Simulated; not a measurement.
# Single-point calculation of Zr26PS27 (part 1 of 2)

- system: Zr26PS27 (defect cell, 54 atoms in the cell)
- method: DFT PBE, scalar-relativistic, plane waves, PAW, spin-polarised

The structure derives from an entry of the Crystallography Open Database.

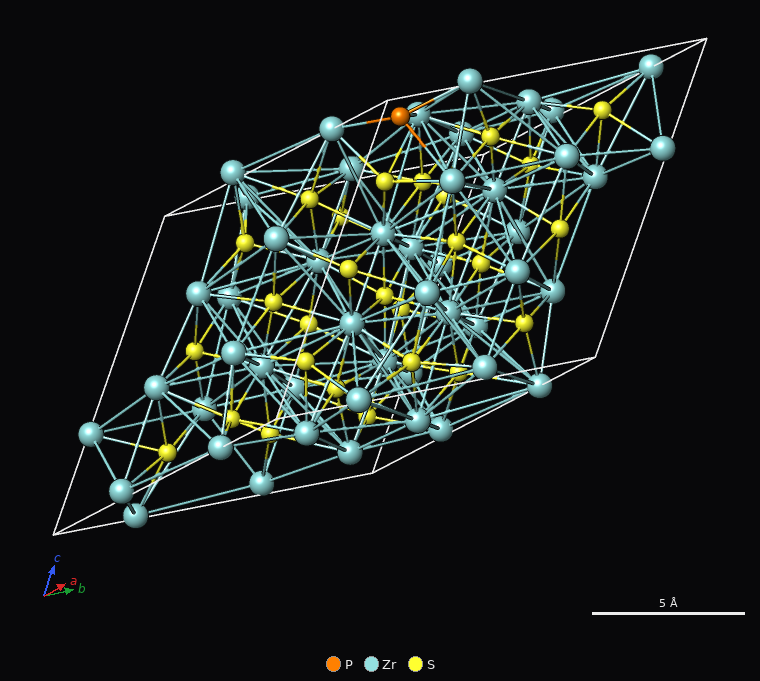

The input geometry (ball-and-stick view of the cell of the calculation, seen at an oblique angle). An atom can appear more than once, as a periodic image.

**Summary**

- outcome: converged
- electrons treated: 479
- free energy: −133965.5448 eV
- Fermi energy: 13.983 eV
- gap on the k-point mesh: 0.10 eV
- net moment of the cell: 0.83 μB
- integrated absolute moment: 1.12 μB
- largest force (length of the vector): 0.058 eV/Å
- hardware: 8 threads of Arm Neoverse V2, 24 GiB of memory available, shared host
- wall time: 76 s (CPU time 9.9 min)
- peak memory: 2 GiB

The program warns: the state was not tested for a lower one. So coarse a mesh can miss the band edges, so the true gap of this method can be much smaller, or zero. The k-point mesh is coarse for a cell of this size, so the results may not be converged.

**The input**
```yaml
crystal:
  lattice:
    - [0.0, 7.875, 7.875]
    - [7.875, 0.0, 7.875]
    - [7.875, 7.875, 0.0]
  atoms:
    - { symbol: P, position: [-0.0582305187, 0.0971054556, -0.0480251524], spin: 0.5 }
    - { symbol: Zr, position: [0.0339952423, -0.0121878833, 0.3056151196] }
    - { symbol: Zr, position: [0.0198939459, -0.0304343042, 0.6538562] }
    - { symbol: Zr, position: [-0.0033645527, 0.2562733514, 0.0121494409] }
    - { symbol: Zr, position: [-0.0254811406, 0.3747897903, 0.3326145345] }
    - { symbol: Zr, position: [0.0126185271, 0.3045377255, 0.6837927547] }
    - { symbol: Zr, position: [-0.0188561124, 0.6520180221, 0.0424621594] }
    - { symbol: Zr, position: [0.0166364601, 0.6277761658, 0.3343142993] }
    - { symbol: Zr, position: [-0.027056195, 0.6846601369, 0.7013441489] }
    - { symbol: Zr, position: [0.3229469765, -0.0195779408, 0.0237140419] }
    - { symbol: Zr, position: [0.3070753674, -0.0141253411, 0.3537849105] }
    - { symbol: Zr, position: [0.3151414109, 0.0117455206, 0.6403933471] }
    - { symbol: Zr, position: [0.3594091482, 0.3515611153, -0.0494512953] }
    - { symbol: Zr, position: [0.3318960336, 0.299244361, 0.3513900311] }
    - { symbol: Zr, position: [0.3594029349, 0.3502593996, 0.6617729595] }
    - { symbol: Zr, position: [0.3696545196, 0.6739559632, -0.0060749813] }
    - { symbol: Zr, position: [0.3481658214, 0.6973773538, 0.2836904192] }
    - { symbol: Zr, position: [0.3140465725, 0.6734302203, 0.6566732607] }
    - { symbol: Zr, position: [0.7177259632, 0.0194431484, 0.0096189235] }
    - { symbol: Zr, position: [0.6140296719, 0.0160684453, 0.344477902] }
    - { symbol: Zr, position: [0.6962621469, -0.0259362176, 0.681736718] }
    - { symbol: Zr, position: [0.680261358, 0.3153331289, 0.0111835759] }
    - { symbol: Zr, position: [0.6653998998, 0.3482005238, 0.3535377571] }
    - { symbol: Zr, position: [0.6316216086, 0.3674019874, 0.644787654] }
    - { symbol: Zr, position: [0.6568316985, 0.687377188, -0.0128879749] }
    - { symbol: Zr, position: [0.6862465969, 0.6462698347, 0.3232277551] }
    - { symbol: Zr, position: [0.6725603525, 0.6656288046, 0.7088687933] }
    - { symbol: S, position: [0.1631162002, 0.1872649547, 0.1629294227] }
    - { symbol: S, position: [0.1405984675, 0.1733303756, 0.4920685296] }
    - { symbol: S, position: [0.213975688, 0.1704958073, 0.8052524103], spin: 0.5 }
    - { symbol: S, position: [0.1968148147, 0.4892057665, 0.1508663141] }
    - { symbol: S, position: [0.1800840821, 0.5005995844, 0.4985824826] }
    - { symbol: S, position: [0.1529269599, 0.4987561559, 0.8462683068] }
    - { symbol: S, position: [0.1525059482, 0.8221605828, 0.1578240738], spin: 0.5 }
    - { symbol: S, position: [0.1603259374, 0.8044519783, 0.4945013618] }
    - { symbol: S, position: [0.1784950691, 0.8088728855, 0.8428279052], spin: 0.5 }
    - { symbol: S, position: [0.4779074159, 0.1688047117, 0.1579059231] }
    - { symbol: S, position: [0.4994592143, 0.1604226858, 0.5186517783] }
    - { symbol: S, position: [0.5159424946, 0.1511330717, 0.8365718379] }
    - { symbol: S, position: [0.5010703473, 0.4713878084, 0.1856820679] }
    - { symbol: S, position: [0.4790284049, 0.539520324, 0.4714368914] }
    - { symbol: S, position: [0.5116350833, 0.512799887, 0.8231086382] }
    - { symbol: S, position: [0.5193090804, 0.8532962972, 0.1559455841] }
    - { symbol: S, position: [0.50597562, 0.8085617179, 0.5108688763] }
    - { symbol: S, position: [0.4856378522, 0.8721997958, 0.8144202503] }
    - { symbol: S, position: [0.7951782848, 0.1565235936, 0.2254951548], spin: 0.5 }
    - { symbol: S, position: [0.845238463, 0.1623012697, 0.495798217] }
    - { symbol: S, position: [0.8177810069, 0.1982137719, 0.7730900796], spin: 0.5 }
    - { symbol: S, position: [0.8351920221, 0.489354408, 0.1439572288] }
    - { symbol: S, position: [0.8167970582, 0.5097460995, 0.5239876599] }
    - { symbol: S, position: [0.8506009279, 0.4798826945, 0.8478059731] }
    - { symbol: S, position: [0.834089807, 0.823188329, 0.2015218623], spin: 0.5 }
    - { symbol: S, position: [0.8413827559, 0.827470803, 0.4941583815] }
    - { symbol: S, position: [0.830249378, 0.8375890143, 0.8681067648] }
magnetization:
  spin_polarized: true
basis:
  ecutwfc: 420
  fft_grid_basis: typed
kpoints:
  mp_grid: { grid: [1, 1, 1] }
hamiltonian:
  xc: pbe
  pseudopotentials: { kind: paw }
scf:
  occupations: { method: gaussian, width: 0.05 }
output:
  forces: true
  stress: false
  eigenvalues: true
  bader: true
  write_density: true
  volumetric_format: npy
  populations: true
```

Command:
```bash
dft run input.yaml --threads 8 --pin off --max-ram 16384MiB --backend cpu --events-out ev --progress --plain --runs-dir out
```

**Log**
```
Engine: dft, aarch64-unknown-linux-gnu
Pseudopotentials: kind: paw
Pseudopotential: P, paw, valence charge 5, recommended cutoff 420 eV (normal), P.paw
Pseudopotential: Zr, paw, valence charge 12, recommended cutoff 420 eV (normal), Zr.paw
Pseudopotential: S, paw, valence charge 6, recommended cutoff 420 eV (normal), S.paw
Functional definition: PBE
  parameter kappa = 0.804
  parameter beta = 0.06672455060314922
  exchange = pbe_x(kappa = kappa, mu = beta*pi^2/3)
  correlation = pbe_c(beta = beta)
Crystal: 54 atoms, lattice volume = 976.746 Å³
Basis set: ecut = 420 eV, 19195 PW (Γ), exchange–correlation on 150×150×150 points (8 copies of the dense FFT grid, shifted against one another)
Bands: 296, of which v1, the nominal top of the filled ones, is band 240 counted from 1 (239 counted from 0)
Symmetry: 1 space group operations
Space group: P1 (ITA 1), of the structure as read, at distance tolerance 9.9e-5 Å
Magnetic group: BNS 1.1 (UNI 1), of the structure as read, at distance tolerance 9.9e-5 Å
k-points: 1
Non-local potential: P, projectors of the file, l = 0: 2, l = 1: 2, l = 2: 2
Non-local potential: Zr, projectors of the file, l = 0: 3, l = 1: 2, l = 2: 2, l = 3: 2
Non-local potential: S, projectors of the file, l = 0: 2, l = 1: 2, l = 2: 2
PAW form: soft (Blöchl's): semilocal exchange-correlation on the pseudo side does not see the compensation charge
PAW one-centre angular grid: P, 110 points (default); XC on 64 Gauss nodes
PAW one-centre angular grid: Zr, 590 points (default); XC on 64 Gauss nodes
PAW one-centre angular grid: S, 110 points (default); XC on 64 Gauss nodes
Initial density: superposition of atomic densities (chi_scale 0.1, normalization cell, long waves kept (reshape's long-wave potential 0.11 eV rms))
Starting moments: Σ|m| = 3.5 μB on 7 of 54 sites
Initial wavefunctions: pseudopotential atomic-orbital guess
Functional: x = pbe(κ = 0.804, μ = 0.2195149727645171), c = pbe(β = 0.06672455060314922)
SCF iter   1: F=—  HF=-133980.480682 eV  |F-HF|=—  |Δ(HF+E_count)|=         —  Δρ=2.63e-2 (↑2.63e-2 ↓2.41e-2)  dr2=9.59e1  dr2_m=2.30e-1  M=0.221 μB ∫|m|=0.596 μB  β_m=0.30  ethr=3.10e-3  ⟨swp⟩=6.0  Hψ=2370  notcnv=0  defer=12
Mixer restart at iter 1: flushing history
preconditioner: auto → Kerker (q_TF=auto, 2.423 Å⁻¹)  [metal: Δε(μ)=0.014 eV  Ē_g=7.162 eV  σ=0.050 eV  W_gap=0.16  n_scr=258 (ndim 8)  ℏωp=19.6 eV  f_vac=0.000  D(μ)=30.57/eV (n_scr^D=228)]
spin=Collinear: Kerker preconditioning applied to the charge; magnetization (m = ρ↑ − ρ↓) channel mixes plain (no charge-response kernel on spin).
SCF iter   2: F=—  HF=-133972.025754 eV  |F-HF|=—  |Δ(HF+E_count)|=    8.45e0  Δρ=1.77e-2 (↑1.77e-2 ↓1.63e-2)  dr2=4.47e1  dr2_m=1.27e-1  M=0.155 μB ∫|m|=0.458 μB  β_m=0.59  ethr=3.10e-3  ⟨swp⟩=2.5  Hψ=826  notcnv=0  defer=91
SCF iter   3: F=—  HF=-133966.018344 eV  |F-HF|=—  |Δ(HF+E_count)|=    6.01e0  Δρ=5.29e-3 (↑5.08e-3 ↓5.29e-3)  dr2=4.62e0  dr2_m=3.29e-3  M=0.123 μB ∫|m|=0.200 μB  β_m=0.69  ethr=3.10e-3  ⟨swp⟩=3.0  Hψ=844  notcnv=0  defer=91
SCF iter   4: F=—  HF=-133965.605540 eV  |F-HF|=—  |Δ(HF+E_count)|=   4.13e-1  Δρ=2.22e-3 (↑2.22e-3 ↓2.11e-3)  dr2=4.81e-1  dr2_m=3.97e-4  M=0.133 μB ∫|m|=0.191 μB  β_m=0.78  ethr=9.65e-4  ⟨swp⟩=3.0  Hψ=841  notcnv=0  defer=90
SCF iter   5: F=—  HF=-133965.515009 eV  |F-HF|=—  |Δ(HF+E_count)|=   9.05e-2  Δρ=8.24e-4 (↑8.14e-4 ↓8.24e-4)  dr2=5.73e-2  dr2_m=1.12e-4  M=0.165 μB ∫|m|=0.208 μB  β_m=0.86  ethr=1.00e-4  ⟨swp⟩=2.0  Hψ=759  notcnv=0  defer=90
SCF iter   6: F=—  HF=-133965.541955 eV  |F-HF|=—  |Δ(HF+E_count)|=   2.69e-2  Δρ=3.85e-4 (↑3.82e-4 ↓3.85e-4)  dr2=2.01e-2  dr2_m=3.28e-5  M=0.202 μB ∫|m|=0.247 μB  β_m=0.91  ethr=1.20e-5  ⟨swp⟩=2.0  Hψ=810  notcnv=0  defer=90
SCF iter   7: F=—  HF=-133965.542023 eV  |F-HF|=—  |Δ(HF+E_count)|=   6.84e-5  Δρ=1.86e-4 (↑1.78e-4 ↓1.86e-4)  dr2=4.86e-3  dr2_m=4.08e-5  M=0.244 μB ∫|m|=0.297 μB  β_m=0.96  ethr=4.19e-6  ⟨swp⟩=2.0  Hψ=810  notcnv=0  defer=90
SCF iter   8: F=—  HF=-133965.541930 eV  |F-HF|=—  |Δ(HF+E_count)|=   9.27e-5  Δρ=1.21e-4 (↑1.21e-4 ↓1.01e-4)  dr2=7.41e-4  dr2_m=6.03e-5  M=0.308 μB ∫|m|=0.377 μB  β_m=0.96  ethr=1.02e-6  ⟨swp⟩=2.0  Hψ=810  notcnv=0  defer=90
SCF iter   9: F=—  HF=-133965.542233 eV  |F-HF|=—  |Δ(HF+E_count)|=   3.03e-4  Δρ=1.06e-4 (↑9.31e-5 ↓1.06e-4)  dr2=1.59e-4  dr2_m=7.77e-5  M=0.363 μB ∫|m|=0.444 μB  β_m=0.98  ethr=1.55e-7  ⟨swp⟩=2.5  Hψ=905  notcnv=0  defer=90
SCF iter  10: F=—  HF=-133965.542589 eV  |F-HF|=—  |Δ(HF+E_count)|=   3.56e-4  Δρ=1.08e-4 (↑1.06e-4 ↓1.08e-4)  dr2=4.87e-5  dr2_m=9.99e-5  M=0.441 μB ∫|m|=0.543 μB  β_m=0.99  ethr=3.32e-8  ⟨swp⟩=2.0  Hψ=1070  notcnv=0  defer=90
SCF iter  11: F=—  HF=-133965.543083 eV  |F-HF|=—  |Δ(HF+E_count)|=   4.94e-4  Δρ=1.17e-4 (↑1.10e-4 ↓1.17e-4)  dr2=1.88e-5  dr2_m=1.14e-4  M=0.529 μB ∫|m|=0.656 μB  β_m=0.99  ethr=1.02e-8  ⟨swp⟩=3.5  Hψ=1104  notcnv=0  defer=90
SCF iter  12: F=—  HF=-133965.543348 eV  |F-HF|=—  |Δ(HF+E_count)|=   2.65e-4  Δρ=1.16e-4 (↑1.10e-4 ↓1.16e-4)  dr2=9.55e-6  dr2_m=1.13e-4  M=0.571 μB ∫|m|=0.712 μB  β_m=1.00  ethr=3.92e-9  ⟨swp⟩=3.0  Hψ=1088  notcnv=0  defer=90
SCF iter  13: F=—  HF=-133965.543764 eV  |F-HF|=—  |Δ(HF+E_count)|=   4.16e-4  Δρ=1.11e-4 (↑1.03e-4 ↓1.11e-4)  dr2=1.48e-5  dr2_m=1.02e-4  M=0.635 μB ∫|m|=0.798 μB  β_m=0.20  ethr=1.99e-9  ⟨swp⟩=3.0  Hψ=1258  notcnv=0  defer=90
SCF iter  14: F=—  HF=-133965.543987 eV  |F-HF|=—  |Δ(HF+E_count)|=   2.23e-4  Δρ=1.04e-4 (↑9.68e-5 ↓1.04e-4)  dr2=1.54e-5  dr2_m=8.93e-5  M=0.668 μB ∫|m|=0.845 μB  β_m=0.04  ethr=1.99e-9  ⟨swp⟩=3.0  Hψ=1118  notcnv=0  defer=90
SCF iter  15: F=—  HF=-133965.544256 eV  |F-HF|=—  |Δ(HF+E_count)|=   2.69e-4  Δρ=8.82e-5 (↑8.82e-5 ↓8.74e-5)  dr2=1.55e-5  dr2_m=6.73e-5  M=0.710 μB ∫|m|=0.909 μB  β_m=0.14  ethr=1.99e-9  ⟨swp⟩=3.0  Hψ=1218  notcnv=0  defer=90
SCF iter  16: F=—  HF=-133965.544793 eV  |F-HF|=—  |Δ(HF+E_count)|=   5.37e-4  Δρ=2.90e-5 (↑1.99e-5 ↓2.90e-5)  dr2=2.66e-5  dr2_m=3.20e-6  M=0.826 μB ∫|m|=1.090 μB  β_m=0.60  ethr=1.99e-9  ⟨swp⟩=4.0  Hψ=1575  notcnv=0  defer=90
SCF iter  17: F=—  HF=-133965.541408 eV  |F-HF|=—  |Δ(HF+E_count)|=   3.38e-3  Δρ=3.59e-4 (↑3.59e-4 ↓3.34e-4)  dr2=1.47e-4  dr2_m=1.07e-3  M=0.960 μB ∫|m|=1.399 μB  β_m=0.80  ethr=1.99e-9  ⟨swp⟩=5.5  Hψ=1735  notcnv=0  defer=90  recentre
SCF iter  18: F=-133965.544803 eV  HF=-133965.544814 eV  |F-HF|=1.04e-5  |Δ(HF+E_count)|=   3.41e-3  Δρ=2.29e-5 (↑2.22e-5 ↓2.29e-5)  dr2=2.28e-5  dr2_m=2.56e-6  M=0.826 μB ∫|m|=1.098 μB  β_m=0.76  ethr=1.99e-9  ⟨swp⟩=5.0  Hψ=1712  notcnv=0  defer=90
SCF iter  19: F=-133965.544708 eV  HF=-133965.544665 eV  |F-HF|=4.28e-5  |Δ(HF+E_count)|=   1.49e-4  Δρ=5.58e-5 (↑5.58e-5 ↓5.45e-5)  dr2=2.52e-6  dr2_m=2.71e-5  M=0.776 μB ∫|m|=1.013 μB  β_m=0.76  ethr=1.99e-9  ⟨swp⟩=3.5  Hψ=1507  notcnv=0  defer=90  recentre
SCF iter  20: F=-133965.544802 eV  HF=-133965.544794 eV  |F-HF|=7.46e-6  |Δ(HF+E_count)|=   1.29e-4  Δρ=2.49e-5 (↑2.49e-5 ↓2.42e-5)  dr2=1.28e-6  dr2_m=5.30e-6  M=0.812 μB ∫|m|=1.073 μB  β_m=0.85  ethr=5.25e-10  ⟨swp⟩=4.0  Hψ=1559  notcnv=0  defer=90
SCF iter  21: F=-133965.544817 eV  HF=-133965.544815 eV  |F-HF|=1.72e-6  |Δ(HF+E_count)|=   2.05e-5  Δρ=1.13e-5 (↑1.13e-5 ↓1.11e-5)  dr2=2.08e-7  dr2_m=1.11e-6  M=0.824 μB ∫|m|=1.093 μB  β_m=0.92  ethr=2.67e-10  ⟨swp⟩=3.0  Hψ=1220  notcnv=0  defer=90
SCF iter  22: F=-133965.544820 eV  HF=-133965.544820 eV  |F-HF|=1.36e-7  |Δ(HF+E_count)|=   4.72e-6  Δρ=4.27e-6 (↑4.07e-6 ↓4.27e-6)  dr2=1.31e-7  dr2_m=1.48e-7  M=0.837 μB ∫|m|=1.116 μB  β_m=0.85  ethr=4.35e-11  ⟨swp⟩=4.0  Hψ=1567  notcnv=0  defer=90
SCF iter  23: F=-133965.544820 eV  HF=-133965.544820 eV  |F-HF|=1.49e-7  |Δ(HF+E_count)|=   2.59e-7  Δρ=3.23e-6 (↑3.23e-6 ↓3.20e-6)  dr2=8.46e-9  dr2_m=9.18e-8  M=0.836 μB ∫|m|=1.115 μB  β_m=0.87  ethr=2.73e-11  ⟨swp⟩=2.0  Hψ=1069  notcnv=0  defer=90
SCF iter  24: F=-133965.544820 eV  HF=-133965.544820 eV  |F-HF|=9.46e-9  |Δ(HF+E_count)|=   4.15e-7  Δρ=9.27e-7 (↑9.27e-7 ↓9.04e-7)  dr2=3.42e-9  dr2_m=7.32e-9  M=0.834 μB ∫|m|=1.111 μB  β_m=0.93  ethr=1.77e-12  ⟨swp⟩=4.0  Hψ=1564  notcnv=0  defer=90
SCF iter  25: F=-133965.544820 eV  HF=-133965.544820 eV  |F-HF|=2.91e-11  |Δ(HF+E_count)|=   3.47e-8  Δρ=9.63e-8 (↑8.39e-8 ↓9.63e-8)  dr2=2.63e-10  dr2_m=5.20e-11  M=0.833 μB ∫|m|=1.110 μB  β_m=0.97  ethr=1.00e-12  ⟨swp⟩=3.0  Hψ=1258  notcnv=0  defer=90
SCF iter  26: F=-133965.544820 eV  HF=-133965.544820 eV  |F-HF|=8.73e-11  |Δ(HF+E_count)|=  3.49e-10  Δρ=3.76e-8 (↑3.76e-8 ↓3.29e-8)  dr2=6.80e-11  dr2_m=7.18e-12  M=0.833 μB ∫|m|=1.110 μB  ethr=1.00e-12  ⟨swp⟩=11.5  Hψ=2580  notcnv=0
SCF 1 converged in 26 iterations: F = -133965.544820 eV  dr2 = 6.80e-11
  greatest PAW one-centre occupation: 0.996 electrons in one spin orbital (limit 2), on the Zr atom at site 4 (counted from 0), in its partial waves of l = 0
```

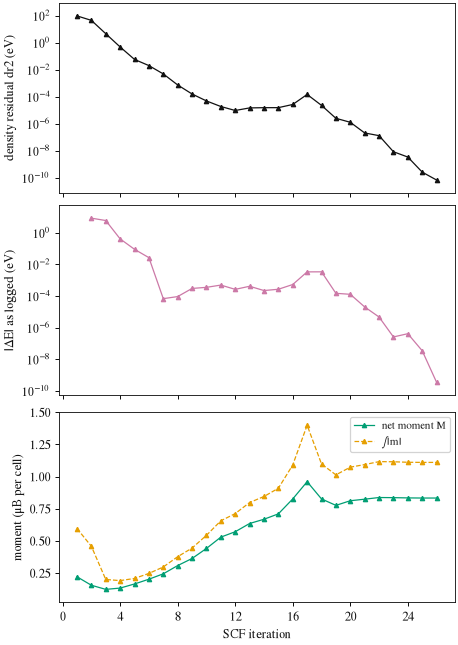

Convergence of the self-consistent field: density residual dr2, size of the energy change and magnetic moment against the SCF iteration. The residual comes down, with one marked jump up, by a factor of about 6, at step 17. The net moment goes from 0.2 to 0.8 μB per cell.

```
at 1 of the mixer's solves, the last at iteration 17, it left a direction of its history that read negative out of its fit and stepped the other way along it
SCF converged after 26 iterations
Magnetization: 0.8335 μB (239.9167 up, 239.0833 down)
Absolute magnetization: 1.1183 μB (∫|ρ↑−ρ↓|, with the PAW one-centre terms)
Spin contamination: 0.0128 ħ² per cell (⟨S²⟩ above its minimum at these occupations)
```
